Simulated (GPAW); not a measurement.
# Optical spectrum of LiBr, level by level

Aim: to see which settings the spectrum of LiBr depends on, and what each costs.

Calculated with GPAW 26.7.0; DFT, PBE, plane-wave PAW (GPAW data sets), scalar-relativistic, RPA, optical limit.

## 1. The starting structure

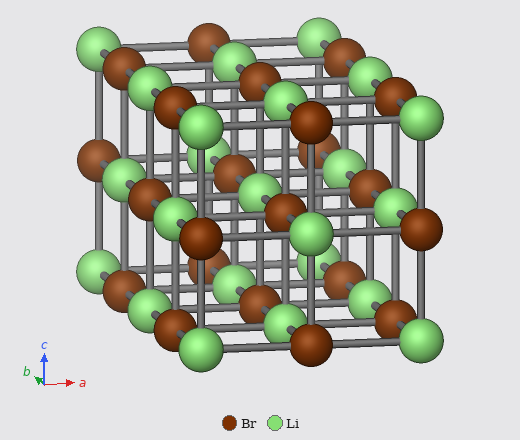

The cell as given, slightly off an axis (bromine brown, lithium green). 1×2×1 cells are drawn. This picture shows the conventional cell, with its axes. Some periodic images of atoms are drawn too.

## 2. Ground state

First the ground state: is it a metal or has it a gap?

This step: DFT, PBE, plane-wave PAW (GPAW data sets), scalar-relativistic, ground state (GPAW 26.7.0).

The input, gs.py:

```python
from ase import Atoms
from ase.dft.bandgap import bandgap
from gpaw import GPAW, PW, FermiDirac

atoms = Atoms(['Br', 'Li'],
              cell=[[0.000000000000, 2.750650000000, 2.750650000000],
                    [2.750650000000, 0.000000000000, 2.750650000000],
                    [2.750650000000, 2.750650000000, 0.000000000000]],
              scaled_positions=[[0.500000000000, 0.500000000000, 0.500000000000],
                                [0.000000000000, 0.000000000000, 0.000000000000]],
              pbc=[True, True, True])
atoms.calc = GPAW(mode=PW(500), xc='PBE', kpts={'size': (7, 7, 7), 'gamma': True},
                  occupations=FermiDirac(0.05), maxiter=150, txt='gs.txt')
print('energy (eV)', atoms.get_potential_energy())
print('Fermi level (eV)', atoms.calc.get_fermi_level())
print('valence electrons', atoms.calc.get_number_of_electrons())
print('gap (eV)', bandgap(atoms.calc, output=None)[0])
print('direct gap (eV)', bandgap(atoms.calc, direct=True, output=None)[0])
atoms.calc.write('gs.gpw')
```

Launch:

```sh
$ OMP_NUM_THREADS=1 python gs.py
```

Numbers of over 12 decimals in the logs are rounded to 6 here.

The log of the run:

```text
__  _  _
 | _ |_)|_||  |
 |__||  | ||/\| - 26.7.0

Versions:
  Python: 3.12.14
  ASE:    3.29.0
  Numpy:  2.5.5
  Scipy:  1.18.1
  Libxc:  7.0.0

Input parameters:
  mode=PW(ecut=500.0),
  kpts=MonkhorstPack(size=(7, 7, 7), gamma=True),
  maxiter=150,
  occupations=Occupations(name='fermi-dirac', width=0.05, fixmagmom=False),
  xc=XC(name='PBE')

Diagonalizing LCAO Hamiltonian
Converting LCAO to pw mode

[...]
|          1 |         0.844 |     2.000 |
|          2 |         0.844 |     2.000 |
[...]
|          6 |        13.126 |     0.000 |
|          7 |        13.126 |     0.000 |

Gap: 4.936 eV
Transition (v -> c):
  (s=0, k=0, n=3, [0.00, 0.00, 0.00]) -> (s=0, k=0, n=4, [0.00, 0.00, 0.00])
No difference between direct/indirect transitions

--- standard output ---
energy (eV) -6.608562
Fermi level (eV) 3.111678
valence electrons 8.0
gap (eV) 4.936329
direct gap (eV) 4.936329
[key lines of the parts left out:]
Converged in 7 steps
Free energy:      -6.608562
dipole moment: (-3.170406, -3.170406, -3.170406)  # |e|*Ang
```

Run time: 4.5 s. Hardware: 1 thread of Arm Neoverse V1, shared host; peak memory 0.13 GiB.

Read-outs, printed or worked out from the files:

```
energy                 : -6.609 eV
Fermi energy           : 3.112 eV
gap on the k-mesh      : 4.936 eV
direct gap on the mesh : 4.936 eV
electrons              : 8
```

There is a gap, 4.94 eV on this mesh (points off the mesh can give less), so no carriers' term is needed.

## 3. Bands for the response

At the fixed density, many empty bands are solved on the mesh of the response, since the spectrum sums over them.

This step: DFT, PBE, plane-wave PAW (GPAW data sets), scalar-relativistic, bands at fixed density (GPAW 26.7.0).

The input, nscf.py:

```python
from ase.dft.bandgap import bandgap
from gpaw import GPAW, FermiDirac

calc = GPAW('gs.gpw').fixed_density(kpts={'size': (11, 11, 11), 'gamma': True}, nbands=32, convergence={'bands': 26},
                                    occupations=FermiDirac(0.001), txt='nscf.txt')
print('gap (eV)', bandgap(calc, output=None)[0])
print('direct gap (eV)', bandgap(calc, direct=True, output=None)[0])
print('top band over the Fermi level (eV)', min(calc.get_eigenvalues(kpt=k)[25] for k in range(len(calc.get_ibz_k_points()))) - calc.get_fermi_level())
calc.write('full.gpw', mode='all')
```

Launch:

```sh
$ OMP_NUM_THREADS=1 python nscf.py
```

The log of the run:

```text
Diagonalizing LCAO Hamiltonian
Converting LCAO to pw mode
convergence criteria:
- Maximum integral of absolute [eigenst]ate change: 4e-08 eV^2 / valence electron
maximum number of iterations: 150

SCF iterations
|iter     |      energy | eigst |  dens |
|iter:   1||             | +3.51 |       |
|iter:   2||             | +1.80 |       |
|iter:   3||             | -0.54 |       |
[...]
|iter:   7||             | -6.14 |       |
|iter:   8||             | -6.98 |       |
|iter:   9||             | -7.64c|       |
SCF steps: 9
  __  _  _
 | _ |_)|_||  |
 |__||  | ||/\| - 26.7.0

Versions:
  Python: 3.12.14
  ASE:    3.29.0
  Numpy:  2.5.5
  Scipy:  1.18.1
  Libxc:  7.0.0

Input parameters:
  mode=PW(ecut=500.0),
  convergence={'bands': 26},
  gpts=array([21, 21, 21]),
  kpts=MonkhorstPack(size=(11, 11, 11), gamma=True),
  maxiter=150,
  nbands=32,
  occupations=Occupations(name='fermi-dirac', width=0.001, fixmagmom=False),
  parallel={},
  xc=XC(name='PBE')

--- standard output ---
gap (eV) 4.930098
direct gap (eV) 4.936329
top band over the Fermi level (eV) 29.609118
```

Run time: 37 s. Hardware: 1 thread; peak memory 0.17 GiB.

Read-outs, printed or worked out from the files:

* gap on the k-mesh: 4.930 eV

## 4. Dielectric function, RPA

Local fields let the induced charge screen the field inside the cell, which as a rule lowers ε, most along directions where the density is uneven.

This step: DFT, PBE, plane-wave PAW (GPAW data sets), scalar-relativistic, RPA, optical limit (GPAW 26.7.0).

The input, df.py:

```python
from gpaw.response.df import DielectricFunction

df = DielectricFunction('full.gpw', frequencies={'type': 'nonlinear', 'domega0': 0.03, 'omega2': 8},
                        ecut=60,
                        eta=0.15,
                        nbands=26,
                        txt='df.txt')
for direction in ['x']:
    df.get_dielectric_function(xc='RPA', direction=direction, filename=f'df_{direction}.csv')
```

Launch:

```sh
$ OMP_NUM_THREADS=1 python df.py
```

The log of the run:

```text
Using integrator: PointIntegrator
NonLinearFrequencyDescriptor(from 0.000 to 51.418 eV, 469 points)
Nonperiodic BCs:  [False False False]
Using integrator: PointIntegrator
NonLinearFrequencyDescriptor(from 0.000 to 51.418 eV, 469 points)
Nonperiodic BCs:  [False False False]

Calculating chi0 body with:
    Ground state adapter containing:
    Number of spins: 1
    Number of kpoints: 1331
    Number of irreducible kpoints: 56
    Number of completely occupied states: 4
    Number of partially occupied states: 4

    Linear response parametrization:
    q_c: [0.0, 0.0, 0.0]
[...]
Calculating chi0 optical extensions with:
    Ground state adapter containing:
    Number of spins: 1
    Number of kpoints: 1331
    Number of irreducible kpoints: 56
    Number of completely occupied states: 4
    Number of partially occupied states: 4

    Linear response parametrization:
    Number of frequency points: 469
    Planewave cutoff: 60.0
    Number of bands: 26
    Number of planewaves: 59
    Broadening (eta): 0.15
Integrating chi0 head and wings.

Symmetries of q_c:
    Direct symmetries (Uq -> q): 48
    Indirect symmetries (TUq -> q): 0
In total 48 allowed symmetries.

56 groups of equivalent kpoints. 95.792637% reduction.

Integral kind: spectral function wings
```

Run time: 6.2 s. Hardware: 1 thread; peak memory 0.24 GiB.

Numbers from this step:

```
electronic dielectric constant ε∞, mean over x, y and z (by symmetry where fewer were run) : 3.119
main peak of Im epsilon, first axis                                                        : 7.810 eV
```

The Im ε, E ∥ x has structure finer than the step of the table below, so its rows give means over 1 eV, whole bins alone (the curve runs from 0 to 21.9 eV). Peaks (eV: height): 7.0: 4.56, 7.8: 6.09, 8.9: 4.19.

Values under the direct gap are tails of Lorentzian lines. Im ε, E ∥ x against photon energy; means over each step:

| photon energy (eV) | Im ε, E ∥ x |
| --- | --- |
| 1 | 0.00943 |
| 2 | 0.0213 |
| 3 | 0.0402 |
| 4 | 0.0838 |
| 5 | 0.415 |
| 6 | 2.27 |
| 7 | 3.81 |
| 8 | 4.20 |
| 9 | 3.72 |
| 10 | 3.41 |
| 11 | 3.13 |
| 12 | 2.44 |
| 13 | 1.23 |
| 14 | 0.757 |
| 15 | 0.665 |
| 16 | 0.561 |
| 17 | 0.547 |
| 18 | 0.457 |
| 19 | 0.571 |
| 20 | 0.633 |
| 21 | 0.476 |

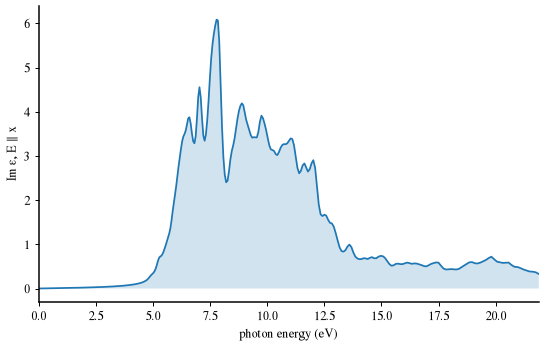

Im ε, E ∥ x, plotted against photon energy.

## 5. ALDA kernel

The adiabatic LDA kernel adds short-range exchange and correlation to the response; in crystals it binds no excitons.

This step: DFT, PBE, plane-wave PAW (GPAW data sets), scalar-relativistic, linear-response TDDFT with the ALDA kernel, optical limit (GPAW 26.7.0).

df.py: that of step 4 with these lines changed.

```diff
@@ -8,2 +8,2 @@
 for direction in ['x']:
-    df.get_dielectric_function(xc='RPA', direction=direction, filename=f'df_{direction}.csv')
+    df.get_dielectric_function(xc='ALDA', direction=direction, filename=f'df_{direction}.csv')
```

Launch:

```sh
$ OMP_NUM_THREADS=1 python df.py
```

The log of the run:

```text
Using integrator: PointIntegrator
NonLinearFrequencyDescriptor(from 0.000 to 51.418 eV, 469 points)
Nonperiodic BCs:  [False False False]
Using integrator: PointIntegrator
NonLinearFrequencyDescriptor(from 0.000 to 51.418 eV, 469 points)
Nonperiodic BCs:  [False False False]

Calculating chi0 body with:
    Ground state adapter containing:
    Number of spins: 1
    Number of kpoints: 1331
    Number of irreducible kpoints: 56
    Number of completely occupied states: 4
    Number of partially occupied states: 4

    Linear response parametrization:
    q_c: [0.0, 0.0, 0.0]
[...]
Calculating chi0 optical extensions with:
    Ground state adapter containing:
    Number of spins: 1
    Number of kpoints: 1331
    Number of irreducible kpoints: 56
    Number of completely occupied states: 4
    Number of partially occupied states: 4

    Linear response parametrization:
    Number of frequency points: 469
    Planewave cutoff: 60.0
    Number of bands: 26
    Number of planewaves: 59
    Broadening (eta): 0.15
Integrating chi0 head and wings.

Symmetries of q_c:
    Direct symmetries (Uq -> q): 48
    Indirect symmetries (TUq -> q): 0
In total 48 allowed symmetries.

56 groups of equivalent kpoints. 95.792637% reduction.

Integral kind: spectral function wings
```

It took 7 s on 1 thread; peak memory 0.47 GiB.

Read-outs, printed or worked out from the files:

- electronic dielectric constant ε∞, mean over x, y and z (by symmetry where fewer were run): 3.356
- main peak of Im epsilon, first axis: 7.631 eV

The Im ε has structure finer than the step of the table below, so its rows give means over 1 eV, whole bins alone (the curve runs from 0 to 21.9 eV). Peaks (eV: height): base run 7.0: 4.56, 7.8: 6.09, 8.9: 4.19; ALDA kernel 6.5: 5.05, 7.0: 5.50, 7.6: 6.64, 8.9: 4.48.

The runs together. Im ε against photon energy; means over each step:

| photon energy (eV) | base run | ALDA kernel |
| --- | --- | --- |
| 1 | 0.00943 | 0.0113 |
| 2 | 0.0213 | 0.0256 |
| 3 | 0.0402 | 0.0490 |
| 4 | 0.0838 | 0.105 |
| 5 | 0.415 | 0.552 |
| 6 | 2.27 | 3.14 |
| 7 | 3.81 | 4.81 |
| 8 | 4.20 | 4.44 |
| 9 | 3.72 | 4.02 |
| 10 | 3.41 | 3.72 |
| 11 | 3.13 | 3.21 |
| 12 | 2.44 | 2.11 |
| 13 | 1.23 | 1.08 |
| 14 | 0.757 | 0.743 |
| 15 | 0.665 | 0.663 |
| 16 | 0.561 | 0.576 |
| 17 | 0.547 | 0.565 |
| 18 | 0.457 | 0.485 |
| 19 | 0.571 | 0.618 |
| 20 | 0.633 | 0.587 |
| 21 | 0.476 | 0.397 |

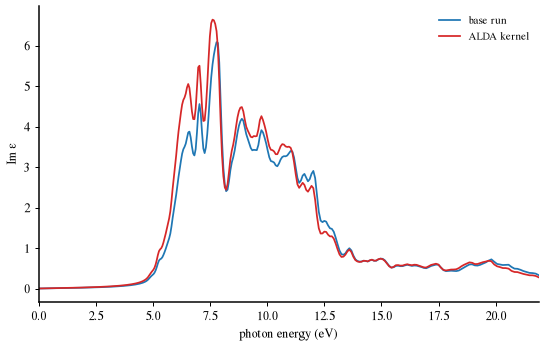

Im ε, plotted against photon energy.

ε∞ goes from 3.12 to 3.36 and the main peak goes from 7.81 to 7.63 eV, at about the same cost with the bands' step included (this step alone took 7 s, against 6.2 s).

## 6. What came out

| Property | Result |
| --- | --- |
| electronic dielectric constant ε∞, mean over x, y and z (by symmetry where fewer were run) (RPA) | 3.12 |
| main peak of Im epsilon, first axis | 7.81 eV |

In words: ε∞ moves in “ALDA kernel” (+8 %). On the mesh the gap is 4.93 eV and the least direct gap 4.94 eV. In the base spectrum excitons and phonon-assisted transitions are missing; PBE gaps are as a rule too small, which pulls the onset down and ε∞ up. The sum runs over mesh points, so small or evenly spaced maxima can still be ripples of the mesh.

[Machine, clock and banner lines and Python warnings are left out of the logs.]

[Logs are printed without paths, hosts, clocks, repeated set-up lines and the standing remarks that a program may print on its own settings, such as how far it seeks lower states.]

[Hosts, paths, dates, database ids (printed as entryN), source tags and the programs' standing remarks are cut or masked in the printed files.]
